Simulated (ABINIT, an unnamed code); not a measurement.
**TiO2 (Rutile): G0W0 with ABINIT, start to end**

How does a plane-wave GW calculation on TiO2 (Rutile) run from the first input to the gap?

Calculated with ABINIT 10.8.3; PBE and many-body steps on it, plane waves.

**The experiments to reproduce.**

- Gap 3.09 ± 0.06 eV: optical gap from Tauc plot assuming indirect allowed transition; UV/vis diffuse reflectance, Kubelka-Munk and Tauc analysis; film (30 nm ALD shell on quartz particles, grown at 200 C, annealed in air at 500 C; rutile-rich with some anatase) on SiO2 (quartz particles) (“Defect-Mediated Crystallization of the Particulate TiO2 Photocatalyst Grown by Atomic Layer Deposition”, 2024, pmc:11726664).

- Gap 3.03 eV: experimental band gap, quoted; bulk crystal (quoted in “Polaron-induced phonon localization and stiffening in rutile TiO2”, 2016, arxiv:1612.05679).

- Gap 3.05 eV: band gap; bulk crystal (literature experimental value) (quoted in “Hydrogen related defects in titanium dioxide at the interface to palladium”, 2021, arxiv:2112.05953).

- Gap 3.28 eV: optical bandgap after anatase to rutile transformation; spectroscopic ellipsometry; film (polycrystalline sol-gel film on Si(100), annealed at high temperature below 800 °C) (“Photocatalytic Performance of Sol-Gel Prepared TiO2 Thin Films Annealed at Various Temperatures”, 2023, pmc:10419699).

## Step 1: The starting structure

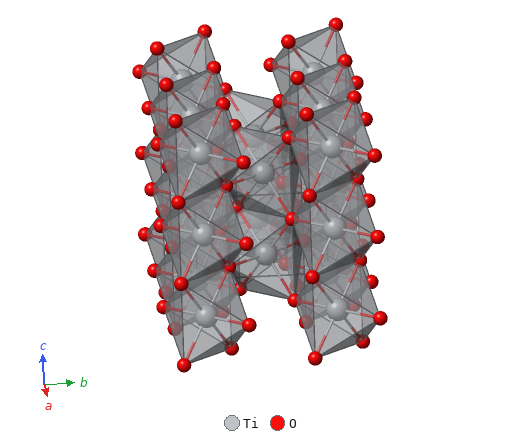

Start, viewed slightly off an axis; titanium light grey, oxygen red. 2×1×2 cells are drawn. Some periodic images of atoms are drawn too.

The cell and positions come from the Crystallography Open Database and are kept as given unless a step says otherwise.

## Step 2: Ground state

This step: ABINIT 10.8.3; DFT, PBE, plane waves, norm-conserving pseudopotentials.

The ground-state density comes first.

run.abi

```
acell 3*1.0 Angstrom
rprim 
  4.592200000000 0.000000000000 0.000000000000
  0.000000000000 4.592200000000 0.000000000000
  0.000000000000 0.000000000000 2.957400000000
ntypat 2
znucl 22 8
natom 6
typat 1 1 2 2 2 2
xred 
  0.000000000000 0.000000000000 0.000000000000
  0.500000000000 0.500000000000 0.500000000000
  0.304960000000 0.304960000000 0.000000000000
  0.195040000000 0.804960000000 0.500000000000
  0.695040000000 0.695040000000 0.000000000000
  0.804960000000 0.195040000000 0.500000000000
pp_dirpath "pseudos"
pseudos "Ti.upf, O.upf"
ecut 38
ngkpt 4 4 8
nshiftk 1
shiftk 0 0 0
kptopt 1
chksymbreak 0
nband 31
occopt 1
tolvrs 1e-10
nstep 60
prtwf 0
optforces 0
optstress 0
indata_prefix "in"
outdata_prefix "out"
tmpdata_prefix "tmp"
```

On the command line:

```bash
> OMP_NUM_THREADS=1 mpirun -n 16 abinit run.abi > log
```

Numbers of over 12 decimals in the logs are rounded to 6 here.

The log of the run:

```text
.Version 10.8.3 of ABINIT. v10.8.2 released Aug 2026.

 Symmetries : space group P4_2/m n m (#136); Bravais tP (primitive tetrag.)
================================================================================
 Values of the parameters that define the memory need of the present run
     intxc =       0    ionmov =       0      iscf =       7    lmnmax =       6
     lnmax =       6     mgfft =      50  mpssoang =       3    mqgrid =    3001
     natom =       6  nloc_mem =       1    nspden =       1   nspinor =       1
    nsppol =       1      nsym =      16    n1xccc =    2501    ntypat =       2
    occopt =       1   xclevel =       2
-    mband =          31        mffmem =           1         mkmem =           2
       mpw =        4726          nfft =       80000          nkpt =          30
================================================================================
  Rough estimation (10% accuracy) of disk space for files :
================================================================================

--------------------------------------------------------------------------------
------------- Echo of variables that govern the present computation ------------
--------------------------------------------------------------------------------
 -outvars: echo values of preprocessed input variables --------
            acell      1.8897261259E+00  1.8897261259E+00  1.8897261259E+00 Bohr

      chksymbreak           0
             ecut      3.80000000E+01 Hartree
-          fftalg         312

              ixc     -101130
              kpt      0.00000000E+00  0.00000000E+00  0.00000000E+00
                       2.50000000E-01  0.00000000E+00  0.00000000E+00
                       5.00000000E-01  0.00000000E+00  0.00000000E+00
                       2.50000000E-01  2.50000000E-01  0.00000000E+00
                       5.00000000E-01  2.50000000E-01  0.00000000E+00
                       5.00000000E-01  5.00000000E-01  0.00000000E+00
                       0.00000000E+00  0.00000000E+00  1.25000000E-01
                       2.50000000E-01  0.00000000E+00  1.25000000E-01
                       5.00000000E-01  0.00000000E+00  1.25000000E-01
   [... 19 further rows ...]
                       5.00000000E-01  2.50000000E-01  5.00000000E-01
                       5.00000000E-01  5.00000000E-01  5.00000000E-01
         kptrlatt        4    0    0      0    4    0      0    0    8
          kptrlen      3.47120013E+01
P           mkmem           2
            natom           6
            nband          31
            ngfft          50      50      32
             nkpt          30
            nstep          60
             nsym          16
           ntypat           2
              occ      2.000000  2.000000  2.000000  2.000000  2.000000  2.000000
                       2.000000  2.000000  2.000000  2.000000  2.000000  2.000000
                       2.000000  2.000000  2.000000  2.000000  2.000000  2.000000
                       2.000000  2.000000  2.000000  2.000000  2.000000  2.000000
                       0.000000  0.000000  0.000000  0.000000  0.000000  0.000000
                       0.000000
        optforces           0
        optstress           0
            prtwf           0
            rprim      4.5922000000E+00  0.0000000000E+00  0.0000000000E+00
[...]
spgroup         136

           tolvrs      1.00000000E-10

             xred      0.0000000000E+00  0.0000000000E+00  0.0000000000E+00
[...]
znucl       22.00000    8.00000

================================================================================

 chkinp: Checking input parameters for consistency.

================================================================================
== DATASET  1 ==================================================================
-   mpi_nproc: 16, omp_nthreads: 1 (-1 if OMP is not activated)

--- !DatasetInfo
iteration_state: {dtset: 1, }
dimensions: {natom: 6, nkpt: 30, mband: 31, nsppol: 1, nspinor: 1, nspden: 1, mpw: 4726, }
cutoff_energies: {ecut:  38.0, pawecutdg:  -1.0, }
electrons: {nelect:   4.80000000E+01, charge:   0.00000000E+00, occopt:   1.00000000E+00, tsmear:   1.00000000E-02, }

 Real(R)+Recip(G) space primitive vectors, cartesian coordinates (Bohr,Bohr^-1):
 R(1)=  8.6780003  0.0000000  0.0000000  G(1)=  0.1152339  0.0000000  0.0000000
 R(2)=  0.0000000  8.6780003  0.0000000  G(2)=  0.0000000  0.1152339  0.0000000
 R(3)=  0.0000000  0.0000000  5.5886760  G(3)=  0.0000000  0.0000000  0.1789333
 Unit cell volume ucvol=  4.2087028E+02 bohr^3
 Angles (23,13,12)=  9.00000000E+01  9.00000000E+01  9.00000000E+01 degrees

 getcut: wavevector=  0.0000  0.0000  0.0000  ngfft=  50  50  32
         ecut(hartree)=     38.000   => boxcut(ratio)=   2.06340

--- Pseudopotential description ------------------------------------------------
- Ti Generated using ONCVPSP code by D. R. Hamann
- 22.00000  12.00000  171031                  znucl, zion, pspdat
12 -101130 2 -1 1586                          pspcod,pspxc,lmax,lloc,mmax
     nproj     2     2     2
  pspatm : epsatm=   14.68144553
         --- l  ekb(1:nproj) -->
[...]
pspatm: atomic psp has been read  and splines computed

- O Generated using ONCVPSP code by D. R. Hamann
-  8.00000   6.00000  171031                  znucl, zion, pspdat
12 -101130 2 -1 936                           pspcod,pspxc,lmax,lloc,mmax
     nproj     2     2     1
  pspatm : epsatm=    6.19545534
         --- l  ekb(1:nproj) -->
[...]
2   -1.331955
 pspatm: atomic psp has been read  and splines computed

   2.59894620E+03                                ecore*ucvol(ha*bohr**3)
--------------------------------------------------------------------------------

_setup2: Arith. and geom. avg. npw (full set) are    4710.164    4710.145

================================================================================

--- !BeginCycle
iteration_state: {dtset: 1, }
solver: {iscf: 7, nstep: 60, nline: 4, wfoptalg: 0, }
tolerances: {tolvrs: 1.00E-10, }

     iter   Etot(hartree)      deltaE(h)  residm     vres2
 ETOT  1  -184.23780405991    -1.842E+02 1.774E-01 2.427E+03
 ETOT  2  -168.40694662901     1.583E+01 9.072E-02 4.505E+04
 ETOT  3  -185.06733771596    -1.666E+01 5.710E-02 5.396E+02
 ETOT  4  -185.11133181299    -4.399E-02 3.515E-02 3.718E+02
 ETOT  5  -185.16076004906    -4.943E-02 5.087E-03 1.706E+02
 ETOT  6  -185.19665002475    -3.589E-02 4.993E-03 4.744E+01
 ETOT  7  -185.20975757115    -1.311E-02 5.689E-03 7.544E-01
 ETOT  8  -185.20988846144    -1.309E-04 1.925E-03 3.754E-01
 ETOT  9  -185.20999323765    -1.048E-04 3.693E-03 6.885E-04
 ETOT 10  -185.20999346967    -2.320E-07 1.054E-03 8.134E-05
 ETOT 11  -185.20999351158    -4.190E-08 1.887E-03 1.102E-06
 ETOT 12  -185.20999351226    -6.838E-10 4.657E-04 1.733E-08
 ETOT 13  -185.20999351229    -2.603E-11 8.106E-04 1.246E-08
 ETOT 14  -185.20999351229    -5.656E-12 4.243E-04 1.891E-10
 ETOT 15  -185.20999351229     2.814E-12 8.204E-04 1.067E-10
 ETOT 16  -185.20999351229     2.416E-12 4.645E-04 6.885E-12

 At SCF step   16       vres2   =  6.88E-12 < tolvrs=  1.00E-10 =>converged.

--- !ResultsGS
iteration_state: {dtset: 1, }
comment   : Summary of ground state results
lattice_vectors:
- [  8.6780003,   0.0000000,   0.0000000, ]
- [  0.0000000,   8.6780003,   0.0000000, ]
- [  0.0000000,   0.0000000,   5.5886760, ]
lattice_lengths: [   8.67800,    8.67800,    5.58868, ]
lattice_angles: [ 90.000,  90.000,  90.000, ] # degrees, (23, 13, 12)
lattice_volume:   4.2087028E+02
convergence: {deltae:  2.416E-12, res2:  6.885E-12, residm:  4.645E-04, diffor:  0.000E+00, }
etotal    :  -1.85209994E+02
entropy   :   0.00000000E+00
fermie    :   2.07992628E-01
cartesian_stress_tensor: null
pressure_GPa: null
xred      :
- [  0.0000E+00,   0.0000E+00,   0.0000E+00, Ti]
- [  5.0000E-01,   5.0000E-01,   5.0000E-01, Ti]
- [  3.0496E-01,   3.0496E-01,   0.0000E+00,  O]
- [  1.9504E-01,   8.0496E-01,   5.0000E-01,  O]
- [  6.9504E-01,   6.9504E-01,   0.0000E+00,  O]
- [  8.0496E-01,   1.9504E-01,   5.0000E-01,  O]
cartesian_forces: null
force_length_stats: {min: null, max: null, mean: null, }

 Integrated electronic density in atomic spheres:
 ------------------------------------------------
 Atom  Sphere_radius  Integrated_density
[...]
================================================================================

 ----iterations are completed or convergence reached----

 Mean square residual over all n,k,spin=   13.560E-07; max=  46.447E-05
 reduced coordinates (array xred) for    6 atoms
[...]
0.500000000000      0.500000000000      0.500000000000
       0.304960000000      0.304960000000      0.000000000000
       0.195040000000      0.804960000000      0.500000000000
       0.695040000000      0.695040000000      0.000000000000
       0.804960000000      0.195040000000      0.500000000000
 rms dE/dt=  0.0000E+00; max dE/dt=  0.0000E+00; dE/dt below (all hartree)
    1       0.000000000000      0.000000000000      0.000000000000
    2       0.000000000000      0.000000000000      0.000000000000
    3       0.000000000000      0.000000000000      0.000000000000
    4       0.000000000000      0.000000000000      0.000000000000
    5       0.000000000000      0.000000000000      0.000000000000
    6       0.000000000000      0.000000000000      0.000000000000

 cartesian coordinates (angstrom) at end:
    1      0.000000     0.000000     0.000000
    2      2.296100     2.296100     1.478700
    3      1.400437     1.400437     0.000000
    4      0.895663     3.696537     1.478700
    5      3.191763     3.191763     0.000000
    6      3.696537     0.895663     1.478700
 length scales=  1.889726125908  1.889726125908  1.889726125908 bohr
              =  1.000000000000  1.000000000000  1.000000000000 angstroms
 prteigrs : about to open file out_EIG
 Fermi (or HOMO) energy (hartree) =   0.20799   Average Vxc (hartree)=  -0.42239
 Eigenvalues (hartree) for nkpt=  30  k points:
 kpt#   1, nband= 31, wtk=  0.00781, kpt=  0.0000  0.0000  0.0000 (reduced coord)
  -1.88167   -1.88104   -1.01196   -1.01196   -1.00585   -1.00585   -1.00431   -1.00306
  -0.45917   -0.41623   -0.38859   -0.38859   -0.00405    0.01113    0.02781    0.06715
   0.06715    0.11434    0.11434    0.13502    0.18181    0.19139    0.19139    0.20799
   0.27843    0.28955    0.29815    0.30160    0.30160    0.37163    0.37784
 prteigrs : prtvol=0 or 1, do not print more k-points.

--- !EnergyTerms
iteration_state     : {dtset: 1, }
comment             : Components of total free energy in Hartree
kinetic             :  9.00957221990699E+01
hartree             :  4.27092651038724E+01
xc                  : -3.41695358225218E+01
Ewald energy        : -1.32190796511257E+02
psp_core            :  6.17517158894087E+00
local_psp           : -1.49407088145507E+02
non_local_psp       : -8.42273192488294E+00
total_energy        : -1.85209993512286E+02
total_energy_eV     : -5.03982067007845E+03
band_energy         : -2.04926177772404E+01

== END DATASET(S) ==============================================================
================================================================================

 -outvars: echo values of variables after computation  --------
           etotal     -1.8520999351E+02
            nband          31
             nkpt          30
          spgroup         136
 [... the other variables as echoed above ...]

 Calculation completed.
```

Elapsed: 34 s, on 16 MPI ranks of Arm Neoverse N1, shared host; peak memory 1.2 GiB; 9 min of CPU time.

Numbers from this step:

```
total energy               : -5039.8207 eV
gap                        : 1.917 eV
k of the valence top       : 0, 0, 0
k of the conduction bottom : 0, 0, 0
least direct gap           : 1.917 eV
```

The gap is direct, at Γ.

(Continued in part 2 of 3.)

[Paths, hosts, dates, memory and timing lines, banners, echoed tables and standing remarks are left out of the program output.]

[Logs are printed without paths, hosts, clocks, repeated set-up lines and the standing remarks that a program may print on its own settings, such as how far it seeks lower states.]

[Runs of the session that timed out or met a known fault of the program may be left out.]

[Hosts, paths, dates, database ids (printed as entryN), source tags and the programs' standing remarks are cut or masked in the printed files.]

[G0W0 gaps are taken among the corrected bands and points alone; a level outside them can change the order at an edge.]

[Where the unnamed code stands beside ABINIT at settings called matched, ABINIT's density can come from a denser mesh and the files from another edition; pairs whose starting gaps differed by over 0.03 eV were left out, so agreement reads better than it is.]
